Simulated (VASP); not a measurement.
# C: a series in biaxial strain in the (001) plane, part 2 of 2

Wanted: the response of C to biaxial strain in the (001) plane, as a table, with a fit that predicts a row left out.

VASP 6.6.1, plane waves and PAW; the level of theory is named at each step.

So far: Set-up; Relax the crystal, LDA; Strain along the normal, LDA; Band edges, TB-mBJ; Band edges, r2SCAN.

## Step 5: Band edges, r2SCAN (continued)

Level of this step: r2SCAN; plane waves and PAW (C) (VASP).

From OUTCAR (step 5):

```text
  Total        2.0139425      2.0139425      0.6355170      0.0000000      0.0000000      0.0000000
  in kB      300.2190960    300.2190960     94.7367375      0.0000000      0.0000000      0.0000000
  external PRESSURE =     231.7249765 kB  Pullay stress =       0.0000000 kB

 POSITION                                       TOTAL-FORCE (eV/Angst)
 -----------------------------------------------------------------------------------
      0.00000      0.00000      0.00000         0.000000      0.000000      0.000000
      0.87018      0.87018      0.88711        -0.000000     -0.000000     -0.000000
 -----------------------------------------------------------------------------------
    total drift:                                0.000000      0.000000      0.000000

  FREE ENERGIE OF THE ION-ELECTRON SYSTEM (eV)
  ---------------------------------------------------
  free  energy   TOTEN  =       -37.5802798176 eV

  energy  without entropy=      -37.5802798176  energy(sigma->0) =      -37.58027982

[... 2 parts as in an earlier step ...]

[... 1 further part left out ...]
[key lines of the parts left out:]
E-fermi :  10.9899
```

Read from the output:

```
energy(sigma→0) of the program : -37.5803 eV
stress, compression positive   : xx, yy, zz 30.02, 30.02, 9.47 GPa
```

The run ends at a pressure of 23.17 GPa.

## Step 6: The table

Runs beyond LDA use the data sets made with LDA; this shifts their levels slightly, and their total energies have another zero (at TB-mBJ, which has no energy functional, they mean nothing).

The other members went through these steps as far as the tables show, with the same cutoff and, step by step, the same mesh; 44 runs are not shown. The session took 0.21 core hours (wall time by ranks) on a shared machine.

```csv
in-plane strain (%),strain along the normal (%),"in-plane stress, tension positive (GPa)",energy above the unstrained row (meV/atom),"gap on the mesh, LDA (eV)"
-2.000,0.556,-26.130,18.441,3.910
-1.500,0.416,-19.250,10.460,3.976
-1.000,0.278,-12.611,4.772,4.040
-0.500,0.140,-6.206,1.290,4.104
0,0.004,-0.032,0.000,4.166
0.500,-0.132,5.924,0.755,3.982
1.000,-0.267,11.665,3.556,3.800
1.500,-0.400,17.197,8.328,3.622
2.000,-0.533,22.524,15.029,3.448
```

Slopes at zero strain, from cubics through all rows: strain ratio -0.272, stress over strain 1213 GPa. For a cubic crystal strained in (001) the ratio is −2C₁₂/C₁₁.

Band edges at TB-mBJ, counted from the valence-band top at Γ, with one row partly withheld:

```csv
in-plane strain (%),gap (eV),conduction band at Γ (eV),Δ or X valley along z (eV),Δ or X valley along x (eV),L valley along [111] (eV),L valley along [-111] (eV),second valence level below the top (eV),third valence level below the top (eV)
-2.000,4.699,6.545,5.328,4.697,9.158,9.158,0.000,0.456
-1.500,4.775,6.584,5.243,4.772,9.286,9.286,0.000,0.337
-1.000,4.848,6.623,5.159,4.846,9.409,9.409,0.000,0.222
-0.500,4.920,6.661,?,4.919,9.527,9.527,0.000,0.110
0,4.991,6.698,4.991,4.990,9.623,9.623,0.000,0.001
0.500,4.805,6.552,4.804,4.956,9.413,9.413,0.105,0.105
1.000,4.621,6.408,4.620,4.922,9.158,9.158,0.208,0.208
1.500,4.441,6.268,4.440,4.890,8.907,8.907,0.309,0.309
2.000,4.264,6.131,4.263,4.859,8.660,8.660,0.406,0.406
```

Band edges at r2SCAN, counted from the valence-band top at Γ:

```csv
in-plane strain (%),gap (eV),conduction band at Γ (eV),Δ or X valley along z (eV),Δ or X valley along x (eV),L valley along [111] (eV),L valley along [-111] (eV),second valence level below the top (eV),third valence level below the top (eV)
-2.000,4.101,5.749,4.765,4.102,8.632,8.632,0.000,0.437
-1.500,4.172,5.790,4.668,4.174,8.745,8.745,0.000,0.322
-1.000,4.243,5.830,4.572,4.244,8.848,8.848,0.000,0.212
-0.500,4.312,5.870,4.477,4.314,8.934,8.934,0.000,0.104
0,4.381,5.909,4.383,4.382,8.987,8.987,0.000,0.001
0.500,4.188,5.762,4.190,4.349,8.855,8.855,0.100,0.100
1.000,3.999,5.619,4.000,4.318,8.699,8.699,0.198,0.198
1.500,3.814,5.478,3.815,4.288,8.481,8.481,0.293,0.293
2.000,3.632,5.342,3.633,4.261,8.249,8.249,0.384,0.384
```

## Step 7: Working out the slope

The quantity to fit is the splitting of the Δ or X valleys (z less x) at TB-mBJ: 0.632, 0.471, 0.313, 0.001, -0.153, -0.303, -0.450, -0.596 eV in the rows shown.

A least-squares parabola through the 8 rows shown, with d the strain along the axis less the strain across it, in %: E = 0.002385 d² + 0.2413 d − 3.18e-4 (eV), r.m.s. residual 4.2e-4 eV.

For the withheld row, d = 0.6398, the fit gives 0.1550 eV.

## Step 8: Checking the prediction

The calculation gives 0.1546 eV, so the prediction is 0.0004 eV too high.

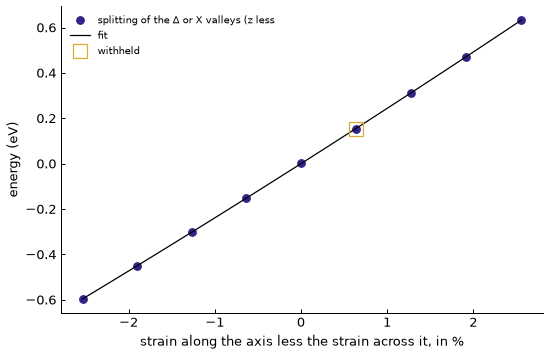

The rows, the fit and the withheld row.

The splitting is Ξu times d, with d as a fraction, so the linear term gives Ξu = 24.1 eV.

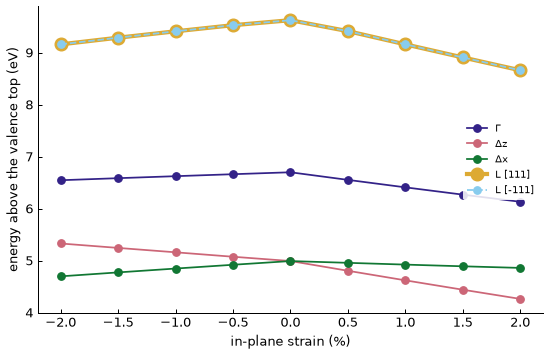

Conduction valleys at TB-mBJ.

## Step 9: Outcome

```yaml
ratio_of_normal_to_in_plane_strain: -0.272
biaxial_modulus: 1213 GPa
gap_of_the_unstrained_cell_tb_mbj: 4.99 eV
gap_of_the_unstrained_cell_r2scan: 4.38 eV
shear_deformation_potential_u_of_the_delta_or_x_valleys: 24.1 eV
error_of_the_predicted_row: 0.4 meV
valence_shear_potential_b_tb_mbj: 5.63 eV
```

In words: As a check, the curvature of the energy gives 1212 GPa for the same modulus (energy per volume = M × strain²), 0 % from the slope of the stress. The energy also has a linear term worth 0.76 GPa that the stress column lacks, a mark of the finite basis. At TB-mBJ the lowest conduction valley is Δ or X throughout, and the gap runs between 4.26 and 4.99 eV. At r2SCAN the lowest conduction valley is Δ or X throughout, and the gap runs between 3.63 and 4.38 eV. Without spin-orbit coupling the three valence levels split by 3|b| times the difference of the strains; the rows within 1 % give |b| = 5.63 eV. Hole masses are left out throughout, since the top bands are degenerate or cross in many series; of conduction masses, those of the Γ, L and (for Si and Ge under (001) strain) Δ valleys are kept where they change by under an eighth between rows. A measured gap of unstrained C is 5.5 eV (arxiv:1902.02958, band gap, experimental literature value, temperature not given); the static gaps here belong to the lattice relaxed at LDA. TB-mBJ is a potential fitted for gaps; it has no energy functional, so its total energies and forces mean nothing, and its bands tend to come out too narrow. r2SCAN opens gaps somewhat over GGA but leaves them below measured values as a rule. Spin-orbit coupling is left out at TB-mBJ and r2SCAN, so the valence splittings there lack it. Δ or X levels are the lowest on their line, refined by a parabola unless they lie at X; the gap is read from all points sampled and can differ from the lowest valley by some meV, or by tens of meV where strain moves the valence top off Γ. Temperature, zero-point motion and excitons are left out.

Measured cost of this study's runs, whether or not they are used above (VASP, C, 2 atoms, cutoff 600 eV), on shared hosts:

| run | level | k-mesh | hardware | runs | wall time |
| --- | --- | --- | --- | --- | --- |
| cell relaxation | LDA | 14×14×14 | 8 MPI ranks of Intel Xeon 6975P-C (Granite Rapids) | 2 | 1.6 to 2.4 s each |
| relaxation of atoms | LDA | 14×14×14 | 2 MPI ranks of Intel Xeon 6975P-C (Granite Rapids) | 16 | 2.8 to 6.4 s each |
| SCF and bands | TB-mBJ | 11×11×11 | 2 MPI ranks of Intel Xeon 6975P-C (Granite Rapids) | 8 | 10 to 12 s each |
| SCF and bands | r2SCAN | 11×11×11 | 2 MPI ranks of Intel Xeon 6975P-C (Granite Rapids) | 8 | 12 to 14 s each |

[Lines on the potential files, build, host, timing and source positions are cut from VASP's logs without a mark.]

[Logs are printed without paths, hosts, clocks, repeated set-up lines and the standing remarks that a program may print on its own settings, such as how far it seeks lower states.]

[Hosts, paths, dates, database ids (printed as entryN), source tags and the programs' standing remarks are cut or masked in the printed files.]

[In band tables of VASP the shares of atoms and orbitals are scaled to a sum of 1 inside the atoms' spheres.]
